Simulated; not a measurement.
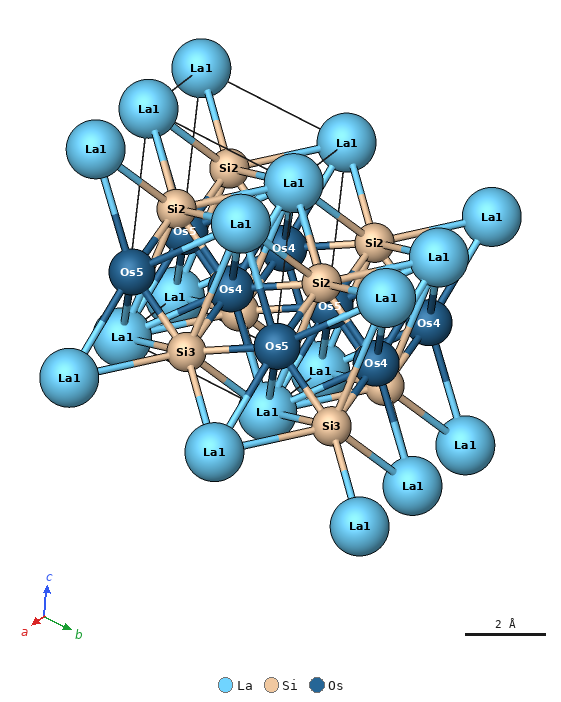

The structure (ball-and-stick view of the cell of the calculation, repeated 2 × 2 × 1, seen slightly off an axis; atoms are numbered from 1 in the order of the input).

# Single-point calculation of LaOs$_{2}$Si$_{2}$

System: LaOs$_{2}$Si$_{2}$ (5 atoms in the cell).
Method: DFT PBEsol, scalar-relativistic, plane waves, PAW, no spin polarisation.

The structure derives from an entry of the Crystallography Open Database. Figures and captions count atoms from 1; the log counts them from 0 in places.

## Input file
```yaml
crystal:
  lattice:
    - [4.1995, 0.0, 0.0]
    - [0.0, 4.1995, 0.0]
    - [-2.09975, -2.09975, 5.03045]
  atoms:
    - { symbol: La, position: [0.0, 0.0, 0.0] }
    - { symbol: Si, position: [0.375, 0.375, 0.75] }
    - { symbol: Si, position: [0.625, 0.625, 0.25] }
    - { symbol: Os, position: [0.25, 0.75, 0.5] }
    - { symbol: Os, position: [0.75, 0.25, 0.5] }
basis:
  ecutwfc: 420
  fft_grid_basis: typed
kpoints:
  mp_grid: { grid: [10, 10, 10] }
hamiltonian:
  xc: pbesol
scf:
  occupations: { method: gaussian, width: 0.05 }
output:
  forces: true
  stress: true
  eigenvalues: true
  bader: true
  write_density: true
  volumetric_format: npy
```

Hardware: 2 threads of Arm Neoverse V2, 24 GiB of memory available, shared host.

Launched with:
```bash
dft run input.yaml --threads 2 --pin off --max-ram 4096MiB --backend cpu --events-out ev --progress --plain --runs-dir out
```

## Log
```
Engine: dft, aarch64-unknown-linux-gnu
Pseudopotentials: kind: paw
Pseudopotential: La, paw, valence charge 11, recommended cutoff 420 eV (normal), La.paw
Pseudopotential: Si, paw, valence charge 4, recommended cutoff 420 eV (normal), Si.paw
Pseudopotential: Os, paw, valence charge 16, recommended cutoff 420 eV (normal), Os.paw
Functional definition: PBEsol
  exchange = pbesol_x
  correlation = pbesol_c
Crystal: 5 atoms, lattice volume = 88.716 Å³
Basis set: ecut = 420 eV, 1685 PW (Γ), exchange–correlation on 60×60×80 points (8 copies of the dense FFT grid, shifted against one another)
Bands: 31, of which v1, the nominal top of the filled ones, is band 26 counted from 1 (25 counted from 0)
Symmetry: 16 space group operations
Space group: I4/mmm (ITA 139), of the structure as read, at distance tolerance 4.5e-5 Å
k-points: 102 of 1000
Non-local potential: La, projectors of the file, l = 0: 3, l = 1: 2, l = 2: 2, l = 3: 3
Non-local potential: Si, projectors of the file, l = 0: 2, l = 1: 2, l = 2: 2
Non-local potential: Os, projectors of the file, l = 0: 3, l = 1: 2, l = 2: 2, l = 3: 1
PAW form: soft (Blöchl's): semilocal exchange-correlation on the pseudo side does not see the compensation charge
PAW frozen core: La, regenerated for the run's functional, and the local potential with it (the file was generated under x = pbe(κ = 0.804, μ = 0.2195149727645171), c = pbe(β = 0.06672455060314922))
PAW frozen core: Si, regenerated for the run's functional, and the local potential with it (the file was generated under x = pbe(κ = 0.804, μ = 0.2195149727645171), c = pbe(β = 0.06672455060314922))
PAW frozen core: Os, regenerated for the run's functional, and the local potential with it (the file was generated under x = pbe(κ = 0.804, μ = 0.2195149727645171), c = pbe(β = 0.06672455060314922))
PAW one-centre angular grid: La, 590 points (default); XC on 64 Gauss nodes
PAW one-centre angular grid: Si, 110 points (default); XC on 64 Gauss nodes
PAW one-centre angular grid: Os, 590 points (default); XC on 64 Gauss nodes
Initial density: superposition of atomic densities (neutral atoms: chi_scale 0, normalization atom), corrected by the library's trained network
Initial wavefunctions: pseudopotential atomic-orbital guess
Functional: x = pbesol(κ = 0.804, μ = 0.12345679012345678), c = pbesol(β = 0.046)
SCF iter   1: F=—  HF=-29909.745731 eV  |F-HF|=—  |Δ(HF+E_count)|=         —  Δρ=3.10e-3  dr2=7.95e-3  ethr=1.77e-3  ⟨swp⟩=5.9  Hψ=12358  notcnv=0
preconditioner: auto → Kerker (q_TF=auto, 2.488 Å⁻¹)  [metal: Δε(μ)=0.006 eV  Ē_g=7.652 eV  σ=0.050 eV  W_gap=0.07  n_scr=30 (ndim 8)  ℏωp=22.6 eV  f_vac=0.000  D(μ)=2.65/eV (n_scr^D=14)]
SCF iter   2: F=—  HF=-29909.745324 eV  |F-HF|=—  |Δ(HF+E_count)|=   4.07e-4  Δρ=1.79e-3  dr2=2.90e-3  ethr=1.56e-5  ⟨swp⟩=2.3  Hψ=6600  notcnv=0  defer=31
SCF iter   3: F=—  HF=-29909.744621 eV  |F-HF|=—  |Δ(HF+E_count)|=   7.03e-4  Δρ=3.69e-4  dr2=2.24e-4  ethr=5.69e-6  ⟨swp⟩=2.1  Hψ=4939  notcnv=0  defer=31
SCF iter   4: F=—  HF=-29909.744579 eV  |F-HF|=—  |Δ(HF+E_count)|=   4.18e-5  Δρ=1.69e-4  dr2=3.38e-5  ethr=4.40e-7  ⟨swp⟩=2.6  Hψ=5031  notcnv=0  defer=31
SCF iter   5: F=—  HF=-29909.744564 eV  |F-HF|=—  |Δ(HF+E_count)|=   1.44e-5  Δρ=3.15e-5  dr2=9.82e-7  ethr=6.62e-8  ⟨swp⟩=2.0  Hψ=4444  notcnv=0  defer=34
SCF iter   6: F=—  HF=-29909.744564 eV  |F-HF|=—  |Δ(HF+E_count)|=   1.46e-7  Δρ=1.07e-5  dr2=1.42e-7  ethr=1.93e-9  ⟨swp⟩=2.4  Hψ=5158  notcnv=0  defer=34
SCF iter   7: F=-29909.744564 eV  HF=-29909.744564 eV  |F-HF|=2.95e-9  |Δ(HF+E_count)|=   2.99e-8  Δρ=1.79e-6  dr2=4.60e-9  ethr=1.96e-10  ⟨swp⟩=8.9  Hψ=13767  notcnv=0
SCF 1 converged in 7 iterations: F = -29909.744564 eV  dr2 = 4.60e-9
  greatest PAW one-centre occupation: 1.000 electrons in one spin orbital (limit 2), on the Os atom at site 4 (counted from 0), in its partial waves of l = 0
```

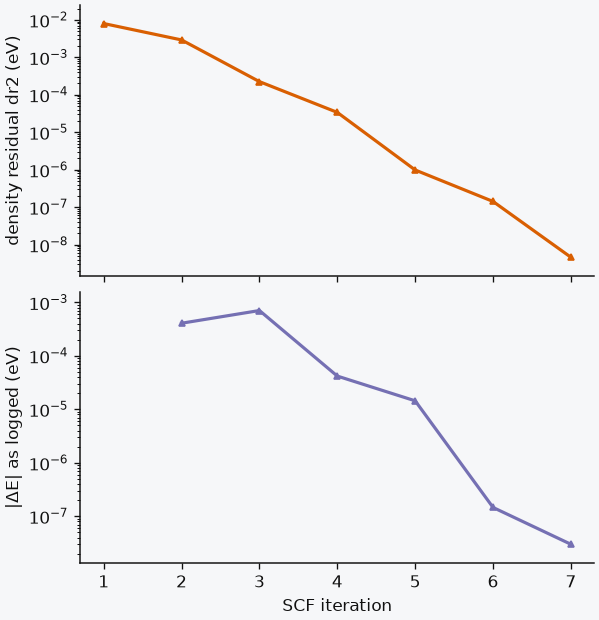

Convergence of the self-consistent field: density residual dr2 and size of the energy change against the SCF iteration. The residual falls at every step.

```
SCF converged after 7 iterations
Free energy (F): -29909.744564 eV
Harris-Foulkes:  -29909.744564 eV  (|F-HF|=2.95e-9)
Internal energy: -29909.741214 eV  (E = F + TS)
E sigma→0 (E₀):  -29909.742889 eV
Entropy (-TS):   -0.003350 eV (-0.670 meV/atom)
Fermi energy:    15.488862 eV
--- Per-component energies (eV) ---
  E_band       = -341.267752
  E_kinetic    = 1406.312715
  E_local      = -3422.264257  (includes V_loc(G=0)·N_el)
  E_nonlocal   = 150.128266
  E_hartree    = 1416.235832
  E_xc         = -781.330643
  E_vxc        = -812.532915  (∫ρ·V_xc dr)
  E_paw        = -24087.193394  (= ΣΔE_a)
  E_vpaw       = -495.382785  (= ΣTr[D̂ρ^β])
  E_aug_tail   = -0.000154  (compensation charges beyond the density's cutoff)
  E_ewald      = -4592.358078
  E_core_change = 0.728497  (= ΣΔE_core)
  E_smearing   = -0.003350  (= −TS)
  E_closure    = 0.000000  (closes the sum)
  Σ components = -29909.744564   (vs F -29909.744564, Δ=0.00e0)
--- Forces (eV/Å), atoms counted from 1 ---
  atom   1  La     0.00000000     0.00000000     0.00000000
  atom   2  Si     0.00000000     0.00000000    -1.33777447
  atom   3  Si     0.00000000     0.00000000     1.33777447
  atom   4  Os    -0.00000000     0.00000000     0.00000000
  atom   5  Os    -0.00000000     0.00000000     0.00000000
  max |Σ_I F_I| component: 4.34e-19 eV/Å
--- Stress (GPa, compression-positive) ---
       -6.249655       0.000000       0.000000
        0.000000      -6.249655       0.000000
        0.000000       0.000000      -4.892870
  P = ⅓ Tr σ = -5.7974 GPa (-57.974 kbar)
--- Band table (eV; the first three rows and the last of 102) ---
  k-point 0: bands = ["-69.8841", "-69.8653", "-29.4841", "-29.4841", "-29.2763", "-29.2763", "-29.2518", "-29.2040", "-16.3314", "-0.1391", "-0.1182", "-0.1182", "4.8480", "7.9204", "9.3875", "11.4998", "11.6007", "11.6007", "13.7007", "13.7007", "13.7135", "14.0934", "14.5771", "14.9256", "15.1233", "15.1233", "15.9845", "17.3264", "17.3264", "17.7206", "18.2633"]
  k-point 1: bands = ["-69.8841", "-69.8653", "-29.4841", "-29.4841", "-29.2763", "-29.2763", "-29.2519", "-29.2040", "-16.3308", "-0.1579", "-0.1165", "-0.1165", "4.9299", "7.7525", "9.5542", "11.5047", "11.5648", "11.5648", "13.5012", "13.6495", "13.6495", "13.7391", "14.7176", "15.2155", "15.2155", "15.3723", "15.9957", "17.4161", "17.4161", "17.7205", "18.2611"]
  k-point 2: bands = ["-69.8841", "-69.8653", "-29.4841", "-29.4841", "-29.2763", "-29.2763", "-29.2520", "-29.2040", "-16.3291", "-0.2057", "-0.1121", "-0.1121", "5.1601", "7.4051", "9.8656", "11.4761", "11.4761", "11.5175", "13.0834", "13.2606", "13.5245", "13.5245", "15.0246", "15.4633", "15.4633", "15.8978", "16.2403", "17.6375", "17.6375", "17.7204", "18.2533"]
  k-point 101: bands = ["-69.8746", "-69.8746", "-29.5119", "-29.5118", "-29.2559", "-29.2559", "-29.2270", "-29.2269", "-16.2869", "-0.4464", "-0.4281", "-0.0785", "6.4233", "8.4543", "9.6516", "9.8024", "12.6285", "12.6871", "12.9079", "12.9788", "13.2225", "13.2244", "13.9939", "14.8826", "15.1131", "15.1334", "15.1400", "17.8731", "17.9531", "18.0335", "18.2474"]
--- Bader charges: 5 sites ---
  site symbol  charge [e]  shift [e]
     0     La      1.4600     0.0000
     1     Si      0.3350     0.0073
     2     Si      0.3351     0.0073
     3     Os     -1.0651     0.0073
     4     Os     -1.0651     0.0073
  estimated error of the sums over rays = 6.4e-4 e
```

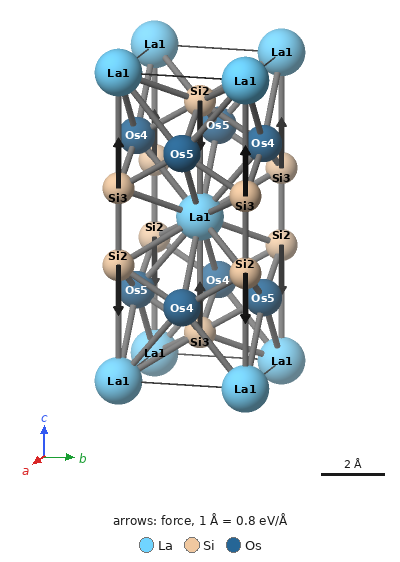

Forces on the atoms as black arrows (ball-and-stick view of the cell 2 times as large as that of the calculation, set on its symmetry axes, seen slightly off an axis; atoms are numbered from 1 in the order of the input). The largest act on Si2, Si3 (1.34 eV/Å). The geometry is not a stationary point of this energy.

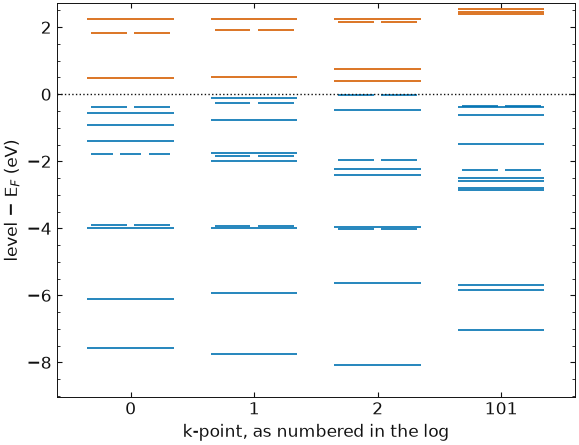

Kohn–Sham levels near the Fermi level (dotted) at the few k-points that the log prints; levels within 0.02 eV of each other stand side by side. The system is metallic on the full mesh.

## Summary

| quantity | value |
| --- | --- |
| outcome | converged |
| space group (tolerance 0.01 Å) | I4/mmm (139) |
| electrons treated | 51 |
| free energy | −29909.7446 eV |
| Fermi energy | 15.489 eV |
| gap on the k-point mesh | none (metallic) |
| pressure | −5.80 GPa |
| largest force (length of the vector) | 1.338 eV/Å |
| wall time | 27 s (CPU time 53 s) |
| peak memory | 0.51 GiB |

Spin–orbit coupling is left out, which matters for Os. The cell is under a tension of 5.8 GPa at this level, so it is not at its equilibrium volume.
